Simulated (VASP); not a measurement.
# Band structure of BaF₂, by element

Frankdicksonite (BaF₂), cubic, space group Fm3̄m (No. 225), with a = 6.200 Å. Computed with r²SCAN and spin–orbit coupling in VASP (a plane-wave cutoff of 460 eV and 6 × 6 × 6 k-points). The size of the dots shows how much of each state lies on each element, as shares of the weight projected on atoms.

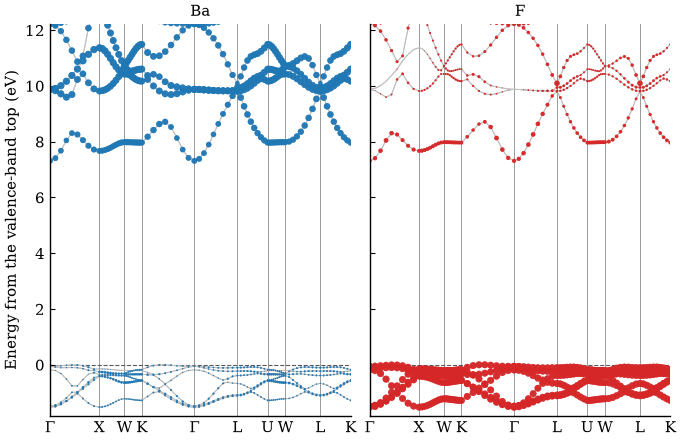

At the valence-band top, between K and Γ (about 44 % of the way from K), 94 % of the weight lies on F and 6 % on Ba. At the conduction-band bottom, at Γ, 67 % of the weight lies on Ba and 33 % on F. Along this path the valence-band top lies between K and Γ (about 44 % of the way from K) and the conduction-band bottom at Γ. That makes an indirect gap of 7.31 eV. Vertical transitions start at 7.37 eV, at Γ. Another maximum, between Γ and X (about 44 % of the way from Γ), lies only 7 meV lower.

Run time: 4.2 min on 4 MPI ranks of Intel Xeon Platinum 8488C (Sapphire Rapids), shared host (VASP, SCF and bands, r2SCAN, spin-orbit, BaF2, 3 atoms, k-mesh 6×6×6, cutoff 460 eV).
